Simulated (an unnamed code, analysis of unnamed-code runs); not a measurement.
# Al2O3 (R-3c): the host for defect calculations, part 2 of 3

Aim: the runs on the perfect crystal Al2O3 (R-3c) that a defect calculation needs first.

unnamed code; plane-wave PAW DFT, r2SCAN; relaxation of the host's cell and atoms (the session's first sound run).

So far: Set-up; Host cell relaxation; Primitive cell on a dense mesh.

### 4. Self-consistent run

This step: plane-wave PAW DFT, r2SCAN; single point of the defect-free supercell, a test of its k-points (unnamed code).

System of this step: Al2O3 (R-3c). The cell holds 80 atoms: 32 Al and 48 O. Cell: a = 10.260 Å, b = 10.260 Å, c = 10.260 Å, α = 55.3°, β = 55.3°, γ = 55.3°.

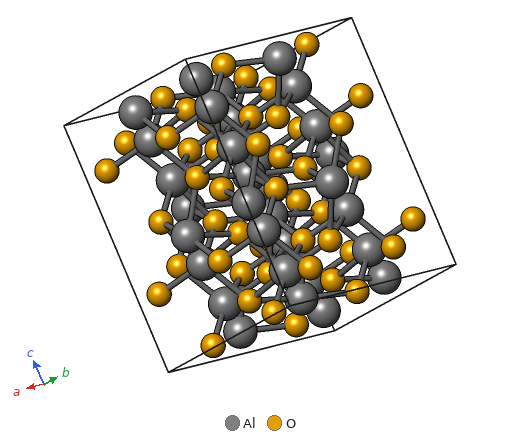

The cell of this step (aluminium grey, oxygen orange). Bonds to atoms that aren't drawn are left out.

The input, pristine.sampling/input.yaml:

```yaml
crystal:
  lattice:
    - [4.7585446013, 2.7473470398, 8.6643371708]
    - [-4.7585446013, 2.7473470398, 8.6643371708]
    - [0.0, -5.4946939797, 8.6643372025]
  atoms:
    - { symbol: Al, position: [0.4259516752, 0.4259516752, 0.4259516752] }
    - { symbol: Al, position: [0.1759516752, 0.1759516752, 0.1759516752] }
    - { symbol: Al, position: [0.3240483248, 0.3240483248, 0.3240483248] }
    - { symbol: Al, position: [0.0740483248, 0.0740483248, 0.0740483248] }
    - { symbol: O, position: [0.2781742007, 0.4718257993, 0.125] }
    - { symbol: O, position: [0.375, 0.2218257993, 0.0281742007] }
    - { symbol: O, position: [0.125, 0.2781742007, 0.4718257993] }
    - { symbol: O, position: [0.4718257993, 0.125, 0.2781742007] }
    - { symbol: O, position: [0.2218257993, 0.0281742007, 0.375] }
    - { symbol: O, position: [0.0281742007, 0.375, 0.2218257993] }
    - { symbol: Al, position: [0.4259516752, 0.4259516752, 0.9259516752] }
    - { symbol: Al, position: [0.1759516752, 0.1759516752, 0.6759516752] }
    - { symbol: Al, position: [0.3240483248, 0.3240483248, 0.8240483248] }
    - { symbol: Al, position: [0.0740483248, 0.0740483248, 0.5740483248] }
    - { symbol: O, position: [0.2781742007, 0.4718257993, 0.625] }
    - { symbol: O, position: [0.375, 0.2218257993, 0.5281742007] }
    - { symbol: O, position: [0.125, 0.2781742007, 0.9718257993] }
    - { symbol: O, position: [0.4718257993, 0.125, 0.7781742007] }
    - { symbol: O, position: [0.2218257993, 0.0281742007, 0.875] }
    - { symbol: O, position: [0.0281742007, 0.375, 0.7218257993] }
    - { symbol: Al, position: [0.4259516752, 0.9259516752, 0.4259516752] }
    - { symbol: Al, position: [0.1759516752, 0.6759516752, 0.1759516752] }
    - { symbol: Al, position: [0.3240483248, 0.8240483248, 0.3240483248] }
    - { symbol: Al, position: [0.0740483248, 0.5740483248, 0.0740483248] }
    - { symbol: O, position: [0.2781742007, 0.9718257993, 0.125] }
    - { symbol: O, position: [0.375, 0.7218257993, 0.0281742007] }
    - { symbol: O, position: [0.125, 0.7781742007, 0.4718257993] }
    - { symbol: O, position: [0.4718257993, 0.625, 0.2781742007] }
    - { symbol: O, position: [0.2218257993, 0.5281742007, 0.375] }
    - { symbol: O, position: [0.0281742007, 0.875, 0.2218257993] }
    - { symbol: Al, position: [0.4259516752, 0.9259516752, 0.9259516752] }
    - { symbol: Al, position: [0.1759516752, 0.6759516752, 0.6759516752] }
    - { symbol: Al, position: [0.3240483248, 0.8240483248, 0.8240483248] }
    - { symbol: Al, position: [0.0740483248, 0.5740483248, 0.5740483248] }
    - { symbol: O, position: [0.2781742007, 0.9718257993, 0.625] }
    - { symbol: O, position: [0.375, 0.7218257993, 0.5281742007] }
    - { symbol: O, position: [0.125, 0.7781742007, 0.9718257993] }
    - { symbol: O, position: [0.4718257993, 0.625, 0.7781742007] }
    - { symbol: O, position: [0.2218257993, 0.5281742007, 0.875] }
    - { symbol: O, position: [0.0281742007, 0.875, 0.7218257993] }
    - { symbol: Al, position: [0.9259516752, 0.4259516752, 0.4259516752] }
    - { symbol: Al, position: [0.6759516752, 0.1759516752, 0.1759516752] }
    - { symbol: Al, position: [0.8240483248, 0.3240483248, 0.3240483248] }
    - { symbol: Al, position: [0.5740483248, 0.0740483248, 0.0740483248] }
    - { symbol: O, position: [0.7781742007, 0.4718257993, 0.125] }
    - { symbol: O, position: [0.875, 0.2218257993, 0.0281742007] }
    - { symbol: O, position: [0.625, 0.2781742007, 0.4718257993] }
    - { symbol: O, position: [0.9718257993, 0.125, 0.2781742007] }
    - { symbol: O, position: [0.7218257993, 0.0281742007, 0.375] }
    - { symbol: O, position: [0.5281742007, 0.375, 0.2218257993] }
    - { symbol: Al, position: [0.9259516752, 0.4259516752, 0.9259516752] }
    - { symbol: Al, position: [0.6759516752, 0.1759516752, 0.6759516752] }
    - { symbol: Al, position: [0.8240483248, 0.3240483248, 0.8240483248] }
    - { symbol: Al, position: [0.5740483248, 0.0740483248, 0.5740483248] }
    - { symbol: O, position: [0.7781742007, 0.4718257993, 0.625] }
    - { symbol: O, position: [0.875, 0.2218257993, 0.5281742007] }
    - { symbol: O, position: [0.625, 0.2781742007, 0.9718257993] }
    - { symbol: O, position: [0.9718257993, 0.125, 0.7781742007] }
    - { symbol: O, position: [0.7218257993, 0.0281742007, 0.875] }
    - { symbol: O, position: [0.5281742007, 0.375, 0.7218257993] }
    - { symbol: Al, position: [0.9259516752, 0.9259516752, 0.4259516752] }
    - { symbol: Al, position: [0.6759516752, 0.6759516752, 0.1759516752] }
    - { symbol: Al, position: [0.8240483248, 0.8240483248, 0.3240483248] }
    - { symbol: Al, position: [0.5740483248, 0.5740483248, 0.0740483248] }
    - { symbol: O, position: [0.7781742007, 0.9718257993, 0.125] }
    - { symbol: O, position: [0.875, 0.7218257993, 0.0281742007] }
    - { symbol: O, position: [0.625, 0.7781742007, 0.4718257993] }
    - { symbol: O, position: [0.9718257993, 0.625, 0.2781742007] }
    - { symbol: O, position: [0.7218257993, 0.5281742007, 0.375] }
    - { symbol: O, position: [0.5281742007, 0.875, 0.2218257993] }
    - { symbol: Al, position: [0.9259516752, 0.9259516752, 0.9259516752] }
    - { symbol: Al, position: [0.6759516752, 0.6759516752, 0.6759516752] }
    - { symbol: Al, position: [0.8240483248, 0.8240483248, 0.8240483248] }
    - { symbol: Al, position: [0.5740483248, 0.5740483248, 0.5740483248] }
    - { symbol: O, position: [0.7781742007, 0.9718257993, 0.625] }
    - { symbol: O, position: [0.875, 0.7218257993, 0.5281742007] }
    - { symbol: O, position: [0.625, 0.7781742007, 0.9718257993] }
    - { symbol: O, position: [0.9718257993, 0.625, 0.7781742007] }
    - { symbol: O, position: [0.7218257993, 0.5281742007, 0.875] }
    - { symbol: O, position: [0.5281742007, 0.875, 0.7218257993] }
basis:
  ecutwfc: 500
  xc_grid: 2
hamiltonian:
  xc: r2scan
kpoints:
  mp_grid: { grid: [1, 1, 1] }
scf:
  occupations: { method: fermi_dirac, width: 0.01 }
  max_iter: 80
```

Run with:

```sh
$ dft run input.yaml --threads 4 --pin off --max-ram 14131MiB --backend cpu --events-out ev --progress --plain --runs-dir out
```

Numbers of over 12 decimals in the logs are rounded to 6 here.

What it wrote:

```text
[...]
Crystal: 80 atoms, lattice volume = 679.633 Å³
Basis set: ecut = 500 eV, 17281 PW (Γ), exchange–correlation on 150×150×150 points (8 copies of the dense FFT grid, shifted against one another)
Bands: 272, of which v1, the nominal top of the filled ones, is band 192 counted from 1 (191 counted from 0)
Symmetry: 96 space group operations
[...]
k-points: 1
[...]
SCF iter   1: F=—  HF=-44720.457638 eV  |F-HF|=—  |Δ(HF+E_count)|=         —  Δρ=8.47e-3  dr2=4.65e-1  dr2_τ=5.09e0  ethr=1.77e-3  ⟨swp⟩=6.0  Hψ=1228  notcnv=0  defer=46
[...]
SCF iter   7: F=-44724.630152 eV  HF=-44724.630152 eV  |F-HF|=8.93e-8  |Δ(HF+E_count)|=   3.64e-6  Δρ=4.72e-6  dr2=1.69e-7  dr2_τ=3.46e-9  ethr=1.77e-10  ⟨swp⟩=2.0  Hψ=608  notcnv=0
SCF 1 converged in 7 iterations: F = -44724.630152 eV  dr2 = 1.69e-7
[...]
SCF converged after 7 iterations
Free energy (F): -44724.630152 eV
[...]
Internal energy: -44724.630152 eV  (E = F + TS)
E sigma→0 (E₀):  -44724.630152 eV
Fermi energy:    10.920824 eV
[...]
```

It took 7.3 s on 4 threads of Arm Neoverse V1, shared host; peak memory 1.2 GiB.

This step gave:

| Property | Result |
| --- | --- |
| energy over dense mesh | 0.004791 eV/atom |

### 5. Defect free supercell relaxed from its symmetric sites

This cell, the one that will hold the defects, is built from the relaxed host. Its coarser k-points can move the atoms a little, so it is relaxed from the symmetric sites, as the reference for the test of stability.

This step: plane-wave PAW DFT, r2SCAN; relaxation of the defect-free supercell from its symmetric sites (unnamed code).

pristine.symmetric/input.yaml, as its differences from pristine.sampling/input.yaml of step 4:

```diff
@@ -96 +96,12 @@
   max_iter: 80
+output:
+  forces: true
+relax:
+  f_tol: 0.01
+  max_steps: 60
+  escape_saddle: false
+checkpoint:
+  write: "../pristine.symmetric.run"
+  compress: false
+  write_wavefunctions: false
+  write_every: 100000
```

What it wrote:

```text
[...]
Crystal: 80 atoms, lattice volume = 679.633 Å³
Basis set: ecut = 500 eV, 17281 PW (Γ), exchange–correlation on 150×150×150 points (8 copies of the dense FFT grid, shifted against one another)
Bands: 272, of which v1, the nominal top of the filled ones, is band 192 counted from 1 (191 counted from 0)
Symmetry: 96 space group operations
[...]
k-points: 1
[...]
SCF iter   1: F=—  HF=-44720.457637 eV  |F-HF|=—  |Δ(HF+E_count)|=         —  Δρ=8.47e-3  dr2=4.65e-1  dr2_τ=5.09e0  ethr=1.77e-3  ⟨swp⟩=6.0  Hψ=1228  notcnv=0  defer=46
[...]
SCF iter   7: F=-44724.630152 eV  HF=-44724.630152 eV  |F-HF|=9.14e-8  |Δ(HF+E_count)|=   3.64e-6  Δρ=4.74e-6  dr2=1.72e-7  dr2_τ=3.34e-9  ethr=6.51e-10  ⟨swp⟩=4.0  Hψ=752  notcnv=0
SCF 1 converged in 7 iterations: F = -44724.630152 eV  dr2 = 1.72e-7
[...]
relax step   1: F+E_penalty+E_count = -44724.63015175 eV  Δ(F+E_penalty+E_count) = +0.000e0 eV  max|allowed force component| = 3.127e-2 eV/Å  Δτ_max = 0.0000 Å  (7 SCF iters, dr2 threshold 2.50e-6 eV, accepted)
[...]
relax step   2: F+E_penalty+E_count = -44724.63082846 eV  Δ(F+E_penalty+E_count) = -6.767e-4 eV  max|allowed force component| = 1.580e-2 eV/Å  Δτ_max = 0.0008 Å  (5 SCF iters, accepted)
relax step   3: F+E_penalty+E_count = -44724.63106124 eV  Δ(F+E_penalty+E_count) = -2.328e-4 eV  max|allowed force component| = 1.046e-2 eV/Å  Δτ_max = 0.0004 Å  (4 SCF iters, accepted)
SCF iter   1: F=—  HF=-44724.630824 eV  |F-HF|=—  |Δ(HF+E_count)|=         —  Δρ=5.31e-5  dr2=2.17e-5  dr2_τ=3.43e-5  ethr=1.70e-7  ⟨swp⟩=2.0  Hψ=459  notcnv=0  defer=26
[...]
SCF iter   4: F=-44724.631163 eV  HF=-44724.631163 eV  |F-HF|=1.87e-9  |Δ(HF+E_count)|=   4.51e-8  Δρ=2.57e-6  dr2=2.13e-8  dr2_τ=1.33e-9  ethr=2.60e-11  ⟨swp⟩=4.0  Hψ=727  notcnv=0
SCF 4 converged in 4 iterations: F = -44724.631163 eV  dr2 = 2.13e-8
relax step   4: F+E_penalty+E_count = -44724.63116336 eV  Δ(F+E_penalty+E_count) = -1.021e-4 eV  max|allowed force component| = 2.000e-4 eV/Å  Δτ_max = 0.0006 Å  (4 SCF iters, accepted)
[...]
SCF iter   2: F=-44724.631163 eV  HF=-44724.631163 eV  |F-HF|=9.46e-10  |Δ(HF+E_count)|=   1.96e-9  Δρ=1.38e-6  dr2=7.04e-9  dr2_τ=5.22e-10  ethr=5.54e-12  ⟨swp⟩=2.0  Hψ=468  notcnv=0
SCF 5 converged in 2 iterations: F = -44724.631163 eV  dr2 = 7.04e-9
SCF converged after 2 iterations
Free energy (F): -44724.631163 eV
[...]
Internal energy: -44724.631163 eV  (E = F + TS)
E sigma→0 (E₀):  -44724.631163 eV
Fermi energy:    10.923576 eV
[...]
--- Forces (eV/Å), atoms counted from 1 ---
  atom   1  Al     0.00000000     0.00000000     0.00010213
  atom   2  Al    -0.00000000     0.00000000     0.00010213
  atom   3  Al     0.00000000    -0.00000000    -0.00010213
  atom   4  Al    -0.00000000    -0.00000000    -0.00010213
  atom   5  O     -0.00020176     0.00000000     0.00000000
  atom   6  O     -0.00010088     0.00017473    -0.00000000
  atom   7  O      0.00010088    -0.00017473     0.00000000
  atom   8  O      0.00010088     0.00017473    -0.00000000
  atom   9  O      0.00020176    -0.00000000     0.00000000
  atom  10  O     -0.00010088    -0.00017473     0.00000000
  atom  11  Al     0.00000000     0.00000000     0.00010213
  atom  12  Al    -0.00000000     0.00000000     0.00010213
  atom  13  Al     0.00000000    -0.00000000    -0.00010213
  atom  14  Al    -0.00000000    -0.00000000    -0.00010213
  atom  15  O     -0.00020176     0.00000000     0.00000000
  atom  16  O     -0.00010088     0.00017473    -0.00000000
  atom  17  O      0.00010088    -0.00017473     0.00000000
  atom  18  O      0.00010088     0.00017473    -0.00000000
  atom  19  O      0.00020176     0.00000000    -0.00000000
  atom  20  O     -0.00010088    -0.00017473     0.00000000
  atom  21  Al     0.00000000     0.00000000     0.00010213
  atom  22  Al     0.00000000     0.00000000     0.00010213
  atom  23  Al     0.00000000    -0.00000000    -0.00010213
  atom  24  Al    -0.00000000    -0.00000000    -0.00010213
  atom  25  O     -0.00020176    -0.00000000    -0.00000000
  atom  26  O     -0.00010088     0.00017473    -0.00000000
  atom  27  O      0.00010088    -0.00017473     0.00000000
  atom  28  O      0.00010088     0.00017473    -0.00000000
  atom  29  O      0.00020176    -0.00000000    -0.00000000
  atom  30  O     -0.00010088    -0.00017473     0.00000000
  atom  31  Al     0.00000000     0.00000000     0.00010213
  atom  32  Al     0.00000000     0.00000000     0.00010213
  atom  33  Al     0.00000000    -0.00000000    -0.00010213
  atom  34  Al    -0.00000000    -0.00000000    -0.00010213
  atom  35  O     -0.00020176    -0.00000000     0.00000000
  atom  36  O     -0.00010088     0.00017473    -0.00000000
  atom  37  O      0.00010088    -0.00017473     0.00000000
  atom  38  O      0.00010088     0.00017473    -0.00000000
  atom  39  O      0.00020176    -0.00000000    -0.00000000
  atom  40  O     -0.00010088    -0.00017473     0.00000000
[...]
atom  69  O      0.00020176    -0.00000000    -0.00000000
  atom  70  O     -0.00010088    -0.00017473     0.00000000
  atom  71  Al     0.00000000     0.00000000     0.00010213
  atom  72  Al    -0.00000000     0.00000000     0.00010213
  atom  73  Al     0.00000000    -0.00000000    -0.00010213
  atom  74  Al    -0.00000000    -0.00000000    -0.00010213
  atom  75  O     -0.00020176    -0.00000000    -0.00000000
  atom  76  O     -0.00010088     0.00017473    -0.00000000
  atom  77  O      0.00010088    -0.00017473     0.00000000
  atom  78  O      0.00010088     0.00017473    -0.00000000
  atom  79  O      0.00020176    -0.00000000    -0.00000000
  atom  80  O     -0.00010088    -0.00017473     0.00000000
  max |Σ_I F_I| component: 3.52e-19 eV/Å
--- Relaxed structure (4 steps of the walk, 4 accepted, 0 SCFs on fresh bases) ---
  F+E_penalty+E_count = -44724.63116336 eV   max|allowed force component| = 2.000e-4 eV/Å
  atoms:
    - { symbol: Al, position: [0.425968, 0.425968, 0.425968] }
    - { symbol: Al, position: [0.175968, 0.175968, 0.175968] }
    - { symbol: Al, position: [0.324032, 0.324032, 0.324032] }
    - { symbol: Al, position: [0.074032, 0.074032, 0.074032] }
    - { symbol: O, position: [0.278306, 0.471694, 0.125000] }
    - { symbol: O, position: [0.375, 0.221694, 0.028306] }
    - { symbol: O, position: [0.125000, 0.278306, 0.471694] }
    - { symbol: O, position: [0.471694, 0.125000, 0.278306] }
    - { symbol: O, position: [0.221694, 0.028306, 0.375000] }
    - { symbol: O, position: [0.028306, 0.375000, 0.221694] }
    - { symbol: Al, position: [0.425968, 0.425968, 0.925968] }
    - { symbol: Al, position: [0.175968, 0.175968, 0.675968] }
    - { symbol: Al, position: [0.324032, 0.324032, 0.824032] }
    - { symbol: Al, position: [0.074032, 0.074032, 0.574032] }
    - { symbol: O, position: [0.278306, 0.471694, 0.625000] }
    - { symbol: O, position: [0.375, 0.221694, 0.528306] }
    - { symbol: O, position: [0.125, 0.278306, 0.971694] }
    - { symbol: O, position: [0.471694, 0.125000, 0.778306] }
    - { symbol: O, position: [0.221694, 0.028306, 0.875000] }
    - { symbol: O, position: [0.028306, 0.375, 0.721694] }
    - { symbol: Al, position: [0.425968, 0.925968, 0.425968] }
    - { symbol: Al, position: [0.175968, 0.675968, 0.175968] }
    - { symbol: Al, position: [0.324032, 0.824032, 0.324032] }
    - { symbol: Al, position: [0.074032, 0.574032, 0.074032] }
    - { symbol: O, position: [0.278306, 0.971694, 0.125] }
    - { symbol: O, position: [0.375, 0.721694, 0.028306] }
    - { symbol: O, position: [0.125000, 0.778306, 0.471694] }
    - { symbol: O, position: [0.471694, 0.625, 0.278306] }
    - { symbol: O, position: [0.221694, 0.528306, 0.375000] }
    - { symbol: O, position: [0.028306, 0.875000, 0.221694] }
    - { symbol: Al, position: [0.425968, 0.925968, 0.925968] }
    - { symbol: Al, position: [0.175968, 0.675968, 0.675968] }
    - { symbol: Al, position: [0.324032, 0.824032, 0.824032] }
    - { symbol: Al, position: [0.074032, 0.574032, 0.574032] }
    - { symbol: O, position: [0.278306, 0.971694, 0.625000] }
    - { symbol: O, position: [0.375000, 0.721694, 0.528306] }
    - { symbol: O, position: [0.125000, 0.778306, 0.971694] }
    - { symbol: O, position: [0.471694, 0.625, 0.778306] }
    - { symbol: O, position: [0.221694, 0.528306, 0.875000] }
    - { symbol: O, position: [0.028306, 0.875000, 0.721694] }
    - { symbol: Al, position: [0.925968, 0.425968, 0.425968] }
    - { symbol: Al, position: [0.675968, 0.175968, 0.175968] }
    - { symbol: Al, position: [0.824032, 0.324032, 0.324032] }
    - { symbol: Al, position: [0.574032, 0.074032, 0.074032] }
    - { symbol: O, position: [0.778306, 0.471694, 0.125] }
    - { symbol: O, position: [0.875000, 0.221694, 0.028306] }
    - { symbol: O, position: [0.625, 0.278306, 0.471694] }
    - { symbol: O, position: [0.971694, 0.125000, 0.278306] }
    - { symbol: O, position: [0.721694, 0.028306, 0.375000] }
    - { symbol: O, position: [0.528306, 0.375000, 0.221694] }
    - { symbol: Al, position: [0.925968, 0.425968, 0.925968] }
    - { symbol: Al, position: [0.675968, 0.175968, 0.675968] }
    - { symbol: Al, position: [0.824032, 0.324032, 0.824032] }
    - { symbol: Al, position: [0.574032, 0.074032, 0.574032] }
    - { symbol: O, position: [0.778306, 0.471694, 0.625000] }
    - { symbol: O, position: [0.875000, 0.221694, 0.528306] }
    - { symbol: O, position: [0.625000, 0.278306, 0.971694] }
    - { symbol: O, position: [0.971694, 0.125000, 0.778306] }
    - { symbol: O, position: [0.721694, 0.028306, 0.875000] }
    - { symbol: O, position: [0.528306, 0.375000, 0.721694] }
    - { symbol: Al, position: [0.925968, 0.925968, 0.425968] }
    - { symbol: Al, position: [0.675968, 0.675968, 0.175968] }
    - { symbol: Al, position: [0.824032, 0.824032, 0.324032] }
    - { symbol: Al, position: [0.574032, 0.574032, 0.074032] }
    - { symbol: O, position: [0.778306, 0.971694, 0.125000] }
    - { symbol: O, position: [0.875000, 0.721694, 0.028306] }
    - { symbol: O, position: [0.625000, 0.778306, 0.471694] }
    - { symbol: O, position: [0.971694, 0.625, 0.278306] }
    - { symbol: O, position: [0.721694, 0.528306, 0.375000] }
    - { symbol: O, position: [0.528306, 0.875000, 0.221694] }
    - { symbol: Al, position: [0.925968, 0.925968, 0.925968] }
    - { symbol: Al, position: [0.675968, 0.675968, 0.675968] }
    - { symbol: Al, position: [0.824032, 0.824032, 0.824032] }
    - { symbol: Al, position: [0.574032, 0.574032, 0.574032] }
    - { symbol: O, position: [0.778306, 0.971694, 0.625000] }
    - { symbol: O, position: [0.875, 0.721694, 0.528306] }
    - { symbol: O, position: [0.625000, 0.778306, 0.971694] }
    - { symbol: O, position: [0.971694, 0.625000, 0.778306] }
    - { symbol: O, position: [0.721694, 0.528306, 0.875000] }
    - { symbol: O, position: [0.528306, 0.875000, 0.721694] }
```

The job ended after 24 s (4 threads; peak memory 1.2 GiB).

Hardly anything moved in the relaxation; the energy changed by under 0.2 meV an atom.

(Continued in part 3 of 3.)

[Logs are printed without paths, hosts, clocks, repeated set-up lines and the standing remarks that a program may print on its own settings, such as how far it seeks lower states.]

[Hosts, paths, dates, database ids (printed as entryN), source tags and the programs' standing remarks are cut or masked in the printed files.]

[Runs of the host that timed out are not shown.]

[For some hosts the program warned that the k-mesh of the response run may be too coarse for force constants and the static dielectric constant; such warnings are not always shown.]
